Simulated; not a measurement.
Geometry relaxation, with input and output: Ga$_{2}$O$_{3}$

System: Ga$_{2}$O$_{3}$ (10 atoms in the cell).
Method: DFT, PBE, plane waves, PAW, no spin polarisation.

The structure derives from a Materials Project entry.

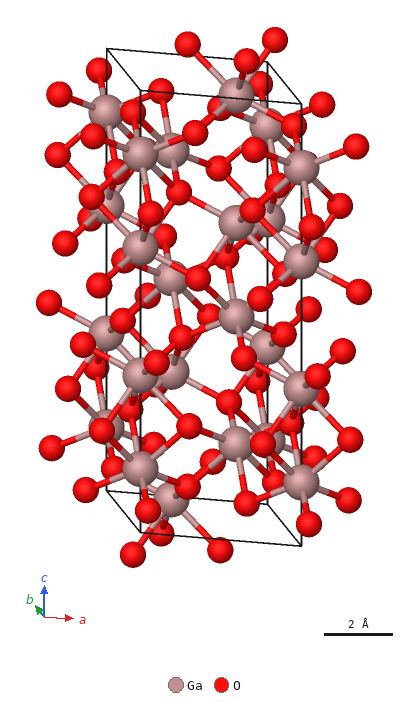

*The starting structure (ball-and-stick view of the cell 3 times as large as that of the calculation, set on its symmetry axes, seen slightly off an axis; bonded neighbours outside the cell are drawn too).*

Near neighbours in the crystal (not all of them lie inside the picture): Ga has 6 O at 1.95 to 2.10 Å; O has 4 Ga at 1.95 to 2.10 Å.

## Input
```yaml
crystal:
  lattice:
    - [2.5288071873, 1.4600075103, 4.5408731716]
    - [-2.5288071873, 1.4600075103, 4.5408731716]
    - [0.0, -2.9200150206, 4.5408731716]
  atoms:
    - { symbol: Ga, position: [0.8558438246, 0.8558438246, 0.8558438246] }
    - { symbol: Ga, position: [0.6441561754, 0.6441561754, 0.6441561754] }
    - { symbol: Ga, position: [0.1441561754, 0.1441561754, 0.1441561754] }
    - { symbol: Ga, position: [0.3558438246, 0.3558438246, 0.3558438246] }
    - { symbol: O, position: [0.75, 0.4468728986, 0.0531271014] }
    - { symbol: O, position: [0.4468728986, 0.0531271014, 0.75] }
    - { symbol: O, position: [0.0531271014, 0.75, 0.4468728986] }
    - { symbol: O, position: [0.25, 0.5531271014, 0.9468728986] }
    - { symbol: O, position: [0.9468728986, 0.25, 0.5531271014] }
    - { symbol: O, position: [0.5531271014, 0.9468728986, 0.25] }
basis:
  ecutwfc: "800 eV"
kpoints:
  mp_grid: { grid: [4, 4, 4] }
hamiltonian:
  xc: pbe
scf:
  occupations: { method: gaussian, width: 0.02 }
output:
  forces: true
  eigenvalues: true
  stress: true
relax:
  adjacent_minimum: "off"
  f_tol: 0.005
  max_steps: 80
  cell: { stress_tol: 0.05 }
```

Run on 8 threads of Arm Neoverse V1, 24 GiB of memory available, shared host.

Launched with:
```bash
dft run input.yaml --threads 8 --pin off --max-ram 20480MiB --backend cpu --events-out ev --progress --plain --runs-dir out
```

## What the program printed
```
The last accepted step is kept in [file] (removed where the run ends without a failure and the disk answers)
Engine: dft, aarch64-unknown-linux-gnu
Pseudopotentials: kind: paw
Pseudopotential: Ga, paw, valence charge 13, recommended cutoff 420 eV (normal), Ga.paw
Pseudopotential: O, paw, valence charge 6, recommended cutoff 420 eV (normal), O.paw
Functional definition: PBE
  parameter kappa = 0.804
  parameter beta = 0.06672455060314922
  exchange = pbe_x(kappa = kappa, mu = beta*pi^2/3)
  correlation = pbe_c(beta = beta)
Crystal: 10 atoms, lattice volume = 100.592 Å³
Basis set: ecut = 800 eV, 5163 PW (Γ), exchange–correlation on 100×100×100 points (8 copies of the dense FFT grid, shifted against one another)
Bands: 54, of which v1, the nominal top of the filled ones, is band 44 counted from 1 (43 counted from 0)
Symmetry: 12 space group operations
Space group: R-3c (ITA 167), of the structure as read, at distance tolerance 4.7e-5 Å
k-points: 13 of 64
Non-local potential: Ga, projectors of the file, l = 0: 2, l = 1: 2, l = 2: 3, l = 3: 1
Non-local potential: O, projectors of the file, l = 0: 2, l = 1: 2, l = 2: 1
PAW form: soft (Blöchl's): semilocal exchange-correlation on the pseudo side does not see the compensation charge
PAW one-centre angular grid: Ga, 590 points (default); XC on 64 Gauss nodes
PAW one-centre angular grid: O, 110 points (default); XC on 64 Gauss nodes
Initial density: superposition of atomic densities (neutral atoms: chi_scale 0, normalization atom), corrected by the library's trained network
Initial wavefunctions: pseudopotential atomic-orbital guess
Functional: x = pbe(κ = 0.804, μ = 0.2195149727645171), c = pbe(β = 0.06672455060314922)
SCF iter   1: F=—  HF=-18539.865305 eV  |F-HF|=—  |Δ(HF+E_count)|=         —  Δρ=1.43e-3  dr2=4.68e-4  ethr=1.77e-3  ⟨swp⟩=6.2  Hψ=3226  notcnv=0  defer=3
preconditioner: auto → Resta (q_TF=auto, 2.668 Å⁻¹)  ε∞=4.8  [insulator: Δε(μ)=2.438 eV  Ē_g=17.814 eV  σ=0.020 eV  W_gap=1.00  n_scr=26 (ndim 8)  ℏωp=34.7 eV  f_vac=0.017  D(μ)=0.00/eV (n_scr^D=0)  ε∞_Penn≈4.8]
SCF iter   2: F=—  HF=-18539.865050 eV  |F-HF|=—  |Δ(HF+E_count)|=   2.55e-4  Δρ=8.85e-4  dr2=2.37e-4  ethr=5.32e-7  ⟨swp⟩=3.2  Hψ=1865  notcnv=0  defer=55
SCF iter   3: F=—  HF=-18539.865388 eV  |F-HF|=—  |Δ(HF+E_count)|=   3.38e-4  Δρ=2.90e-4  dr2=2.41e-5  ethr=2.70e-7  ⟨swp⟩=2.0  Hψ=1121  notcnv=0  defer=55
SCF iter   4: F=—  HF=-18539.865361 eV  |F-HF|=—  |Δ(HF+E_count)|=   2.68e-5  Δρ=6.08e-5  dr2=1.91e-6  ethr=2.74e-8  ⟨swp⟩=2.0  Hψ=1215  notcnv=0  defer=55
SCF iter   5: F=—  HF=-18539.865364 eV  |F-HF|=—  |Δ(HF+E_count)|=   2.99e-6  Δρ=1.87e-5  dr2=1.76e-7  ethr=2.17e-9  ⟨swp⟩=2.0  Hψ=1203  notcnv=0  defer=55
SCF iter   6: F=-18539.865364 eV  HF=-18539.865364 eV  |F-HF|=1.24e-9  |Δ(HF+E_count)|=   4.55e-7  Δρ=6.54e-6  dr2=3.83e-8  ethr=1.14e-10  ⟨swp⟩=10.1  Hψ=3996  notcnv=0
SCF 1 converged in 6 iterations: F = -18539.865364 eV  dr2 = 3.83e-8
  greatest PAW one-centre occupation: 0.997 electrons in one spin orbital (limit 2), on the Ga atom at site 2 (counted from 0), in its partial waves of l = 2
relax step   1: F+E_penalty+E_count = -18539.86536432 eV  Δ(F+E_penalty+E_count) = +0.000e0 eV  max|allowed force component| = 2.193e-3 eV/Å  Δτ_max = 0.0000 Å  P = -0.026 GPa  Ω = 100.592 Å³  (6 SCF iters, dr2 threshold 1.00e-7 eV, accepted)
Initial density: handed on by an earlier stage of this run
Initial wavefunctions: pseudopotential atomic-orbital guess (no wavefunctions were taken with the density)
iter 1 solved again at ethr=1.94e-8 eV; its pass at ethr=3.10e-3 eV (dr2=1.71e-5 eV) is discarded
SCF iter   1: F=—  HF=-18539.865423 eV  |F-HF|=—  |Δ(HF+E_count)|=         —  Δρ=6.13e-6  dr2=3.46e-8  ethr=1.94e-8  ⟨swp⟩=4.0  Hψ=5809  notcnv=0
preconditioner: auto → Resta (q_TF=auto, 2.668 Å⁻¹)  ε∞=4.8  [insulator: Δε(μ)=2.443 eV  Ē_g=17.819 eV  σ=0.020 eV  W_gap=1.00  n_scr=26 (ndim 8)  ℏωp=34.7 eV  f_vac=0.018  D(μ)=0.00/eV (n_scr^D=0)  ε∞_Penn≈4.8]
SCF iter   2: F=—  HF=-18539.865364 eV  |F-HF|=—  |Δ(HF+E_count)|=   5.89e-5  Δρ=4.08e-6  dr2=1.43e-8  ethr=3.93e-11  ⟨swp⟩=2.4  Hψ=1410  notcnv=0
SCF iter   3: F=—  HF=-18539.865364 eV  |F-HF|=—  |Δ(HF+E_count)|=   1.78e-8  Δρ=2.18e-6  dr2=4.90e-9  ethr=1.62e-11  ⟨swp⟩=3.0  Hψ=1418  notcnv=0
SCF iter   4: F=—  HF=-18539.865364 eV  |F-HF|=—  |Δ(HF+E_count)|=   9.63e-9  Δρ=1.05e-6  dr2=1.09e-9  ethr=5.57e-12  ⟨swp⟩=2.0  Hψ=1269  notcnv=0
SCF iter   5: F=-18539.865364 eV  HF=-18539.865364 eV  |F-HF|=2.18e-11  |Δ(HF+E_count)|=  4.73e-10  Δρ=3.35e-7  dr2=9.63e-11  ethr=1.00e-12  ⟨swp⟩=4.0  Hψ=3378  notcnv=0
SCF 2 converged in 5 iterations: F = -18539.865364 eV  dr2 = 9.63e-11
  greatest PAW one-centre occupation: 0.997 electrons in one spin orbital (limit 2), on the Ga atom at site 3 (counted from 0), in its partial waves of l = 2
relax step   2: F+E_penalty+E_count = -18539.86536435 eV  Δ(F+E_penalty+E_count) = -3.532e-8 eV  max|allowed force component| = 2.194e-3 eV/Å  Δτ_max = 0.0000 Å  P = -0.026 GPa  Ω = 100.592 Å³  stress off target by 2.89e-2 GPa  SCF on the basis re-selected at this cell (its energy is not comparable with the rows above)  (5 SCF iters)
```

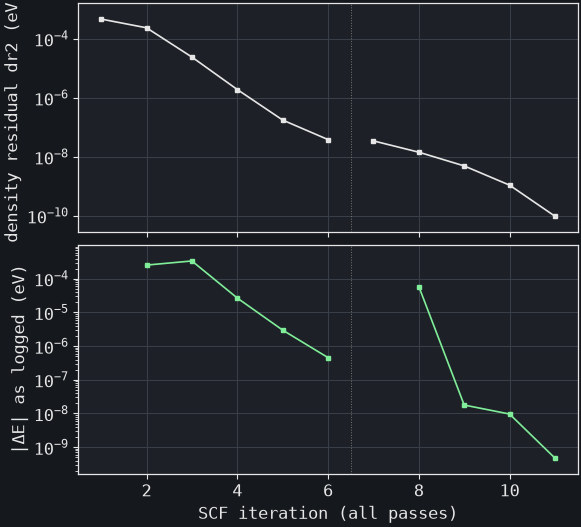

*Convergence of the self-consistent field: density residual dr2 and size of the energy change against the SCF iteration. The dotted lines part the SCF passes of the relaxation: geometry steps, rejected trials and re-solves on a re-selected basis.*

The passes take 6 and 5 iterations.

```
basis re-selected at this cell: Δ(F+E_penalty+E_count) = -3.532e-8 eV, ΔP = +0.000 GPa vs the last step (what re-selecting the basis moved, of the pressure what is left beyond the Pulay correction that the steps carried, after the strain that the cell walked since its last selection, with what the two solves' SCF thresholds leave and, on support functions, any second-order correction that the steps lacked; it is no measure of the basis error at this ecutwfc). This SCF's stress stands 2.89e-2 GPa from its target on what of the cell is left free (relax.cell.stress_tol is 5.00e-2 GPa) and its largest allowed force component is 2.19e-3 eV/Å (relax.f_tol is 5.00e-3 eV/Å): within both
SCF converged after 5 iterations
Free energy (F): -18539.865364 eV
Harris-Foulkes:  -18539.865364 eV  (|F-HF|=2.18e-11)
Internal energy: -18539.865364 eV  (E = F + TS)
E sigma→0 (E₀):  -18539.865364 eV
Fermi energy:    9.778252 eV
--- Per-component energies (eV) ---
  E_band       = -39.063504
  E_kinetic    = 1515.746117
  E_local      = -8665.129770  (includes V_loc(G=0)·N_el)
  E_nonlocal   = 2025.668574
  E_hartree    = 3903.821044
  E_xc         = -710.847277
  E_vxc        = -788.404299  (∫ρ·V_xc dr)
  E_paw        = -8948.071083  (= ΣΔE_a)
  E_vpaw       = -1934.586450  (= ΣTr[D̂ρ^β])
  E_aug_tail   = 0.000986  (compensation charges beyond the density's cutoff)
  E_ewald      = -7661.053955
  E_smearing   = -0.000000  (= −TS)
  E_closure    = 0.000000  (closes the sum)
  Σ components = -18539.865364   (vs F -18539.865364, Δ=0.00e0)
--- Forces (eV/Å), atoms counted from 1 ---
  atom   1  Ga    -0.00000000     0.00000000    -0.00157008
  atom   2  Ga    -0.00000000     0.00000000     0.00157008
  atom   3  Ga     0.00000000     0.00000000     0.00157008
  atom   4  Ga     0.00000000    -0.00000000    -0.00157008
  atom   5  O     -0.00109681     0.00189973    -0.00000000
  atom   6  O      0.00219362    -0.00000000    -0.00000000
  atom   7  O     -0.00109681    -0.00189973     0.00000000
  atom   8  O      0.00109681    -0.00189973     0.00000000
  atom   9  O      0.00109681     0.00189973     0.00000000
  atom  10  O     -0.00219362     0.00000000     0.00000000
  max |Σ_I F_I| component: 1.08e-17 eV/Å
--- Stress (GPa, compression-positive) ---
       -0.028865       0.000000      -0.000000
        0.000000      -0.028865      -0.000000
       -0.000000      -0.000000      -0.019493
  P = ⅓ Tr σ = -0.0257 GPa (-0.257 kbar)
--- Band table (eV; the first three rows and the last of 13) ---
  k-point 0: bands = ["-10.0736", "-8.2342", "-8.2342", "-8.1982", "-8.1834", "-8.1834", "-4.1494", "-4.1494", "-4.0700", "-4.0700", "-4.0090", "-3.9740", "-3.9358", "-3.9358", "-3.9060", "-3.9060", "-3.8631", "-3.8631", "-3.7943", "-3.7939", "-3.7939", "-3.7926", "-3.5654", "-3.5654", "-3.0093", "-3.0093", "1.5896", "2.2719", "3.5549", "3.5549", "4.5432", "4.7402", "5.1709", "5.1709", "5.4732", "7.6009", "7.6009", "8.0831", "8.0831", "8.2779", "8.2779", "8.2868", "8.3636", "8.3636", "10.9995", "14.9159", "15.1673", "17.1136", "18.4534", "18.4595", "18.4595", "19.3049", "19.5001", "19.5001"]
  k-point 1: bands = ["-9.8148", "-8.4963", "-8.2598", "-8.2475", "-8.2024", "-8.1769", "-4.1219", "-4.1140", "-4.0588", "-4.0581", "-4.0077", "-3.9789", "-3.9327", "-3.9251", "-3.9213", "-3.9184", "-3.8766", "-3.8677", "-3.8209", "-3.7995", "-3.7906", "-3.6778", "-3.6311", "-3.5538", "-3.2086", "-3.0904", "1.9185", "2.2994", "2.8819", "4.1407", "4.4363", "5.0922", "5.7120", "6.1112", "6.3760", "6.4246", "7.1837", "7.2092", "7.7088", "7.9104", "8.0105", "8.0641", "8.4174", "8.5567", "12.5992", "14.7527", "15.5706", "16.4066", "17.3520", "18.0180", "19.1984", "19.6962", "20.0648", "20.0899"]
  k-point 2: bands = ["-9.1646", "-9.1646", "-8.2830", "-8.2830", "-8.1989", "-8.1989", "-4.0915", "-4.0915", "-4.0133", "-4.0133", "-3.9918", "-3.9918", "-3.9850", "-3.9850", "-3.9041", "-3.9041", "-3.8754", "-3.8754", "-3.7933", "-3.7933", "-3.7904", "-3.7904", "-3.4886", "-3.4886", "-3.3362", "-3.3362", "2.2822", "2.2822", "3.4442", "3.4442", "5.2252", "5.2252", "5.6558", "5.6558", "6.7253", "6.7253", "7.3877", "7.3877", "7.4310", "7.4310", "7.6695", "7.6695", "8.4489", "8.4489", "14.6139", "14.6139", "14.9799", "14.9799", "18.2386", "18.2386", "18.7292", "18.7292", "20.1448", "20.1448"]
  k-point 12: bands = ["-9.2468", "-9.2468", "-8.2111", "-8.2111", "-8.2111", "-8.2111", "-4.0755", "-4.0755", "-4.0755", "-4.0755", "-4.0594", "-4.0594", "-3.9472", "-3.9472", "-3.9472", "-3.9472", "-3.8072", "-3.8072", "-3.8072", "-3.8072", "-3.7398", "-3.7398", "-3.3652", "-3.3652", "-3.3652", "-3.3652", "2.5709", "2.5709", "4.2919", "4.2919", "4.8362", "4.8362", "4.8362", "4.8362", "6.2186", "6.2186", "7.1820", "7.1820", "7.1820", "7.1820", "8.3044", "8.3044", "8.3044", "8.3044", "14.0810", "14.0810", "16.0883", "16.0883", "17.7969", "17.7969", "19.8394", "19.8394", "19.8394", "19.8394"]
--- Relaxed structure (1 steps of the walk, 1 accepted, 1 SCFs on fresh bases) ---
  F+E_penalty+E_count = -18539.86536435 eV   max|allowed force component| = 2.194e-3 eV/Å   (the final SCF, on the basis selected at the relaxed cell)
  cell:  # Å, volume = 100.5915 Å³
    - [2.5288071872858704, 1.460007510308158, 4.5408731716]
    - [-2.5288071872858704, 1.460007510308158, 4.5408731716]
    - [0.0, -2.9200150206163156, 4.5408731716]
  atoms:
    - { symbol: Ga, position: [0.8558438245999997, 0.8558438245999997, 0.8558438245999999] }
    - { symbol: Ga, position: [0.6441561753999998, 0.6441561753999998, 0.6441561753999999] }
    - { symbol: Ga, position: [0.14415617539999998, 0.14415617539999998, 0.1441561754] }
    - { symbol: Ga, position: [0.3558438246, 0.3558438246, 0.3558438246] }
    - { symbol: O, position: [0.75, 0.4468728986, 0.05312710139999993] }
    - { symbol: O, position: [0.4468728985999999, 0.05312710139999993, 0.75] }
    - { symbol: O, position: [0.05312710139999999, 0.7499999999999999, 0.44687289859999996] }
    - { symbol: O, position: [0.2499999999999999, 0.5531271013999999, 0.9468728986000001] }
    - { symbol: O, position: [0.9468728985999999, 0.25000000000000006, 0.5531271013999999] }
    - { symbol: O, position: [0.5531271014, 0.9468728986, 0.2499999999999999] }
```

## Trajectory as extended XYZ (Å, eV, eV/Å), 2 frames, from step=1 to step=2
```
10
Lattice="2.5288 1.4600 4.5409 -2.5288 1.4600 4.5409 0.0000 -2.9200 4.5409" Properties=species:S:1:pos:R:3:forces:R:3 step=1 energy=-18539.86536 pressure_GPa=-0.03
Ga    0.0000    0.0000   11.6588    0.0000   0.0000  -0.0016
Ga    0.0000    0.0000    8.7751    0.0000   0.0000   0.0016
Ga    0.0000    0.0000    1.9638    0.0000   0.0000   0.0016
Ga    0.0000    0.0000    4.8475    0.0000   0.0000  -0.0016
O     0.7665    1.5923    5.6761   -0.0011   0.0019   0.0000
O     0.9957   -1.4600    5.6761    0.0022   0.0000   0.0000
O    -1.7623   -0.1323    5.6761   -0.0011  -0.0019   0.0000
O    -0.7665   -1.5923    7.9465    0.0011  -0.0019   0.0000
O     1.7623    0.1323    7.9465    0.0011   0.0019   0.0000
O    -0.9957    1.4600    7.9465   -0.0022   0.0000   0.0000
10
Lattice="2.5288 1.4600 4.5409 -2.5288 1.4600 4.5409 0.0000 -2.9200 4.5409" Properties=species:S:1:pos:R:3:forces:R:3 step=2 energy=-18539.86536 pressure_GPa=-0.03
Ga    0.0000    0.0000   11.6588    0.0000   0.0000  -0.0016
Ga    0.0000    0.0000    8.7751    0.0000   0.0000   0.0016
Ga    0.0000    0.0000    1.9638    0.0000   0.0000   0.0016
Ga    0.0000    0.0000    4.8475    0.0000   0.0000  -0.0016
O     0.7665    1.5923    5.6761   -0.0011   0.0019   0.0000
O     0.9957   -1.4600    5.6761    0.0022   0.0000   0.0000
O    -1.7623   -0.1323    5.6761   -0.0011  -0.0019   0.0000
O    -0.7665   -1.5923    7.9465    0.0011  -0.0019   0.0000
O     1.7623    0.1323    7.9465    0.0011   0.0019   0.0000
O    -0.9957    1.4600    7.9465   -0.0022   0.0000   0.0000
```

## Key numbers

```tsv
quantity	value
outcome	converged
space group (tolerance 0.01 Å)	R-3c (167)
electrons treated	88
free energy	−18539.8654 eV
Fermi energy	9.778 eV
gap on the k-point mesh	2.44 eV
pressure	−0.03 GPa
final volume	100.59 Å³
largest force (length of the vector) at the end	0.002 eV/Å
final cell	a = 5.399 Å, b = 5.399 Å, c = 5.399 Å, α = 55.86°, β = 55.86°, γ = 55.86°
wall time	4.8 s (CPU time 35 s)
peak memory	0.88 GiB
```

## Remarks

Settings chosen away from the usual ones: kpoints.mp_grid.grid set to [4, 4, 4] (from [6, 6, 6]); basis.ecutwfc set to 800 eV (from 420). These settings are looser than, or depart from, a standard set-up, so the numbers are not reference values for this system.
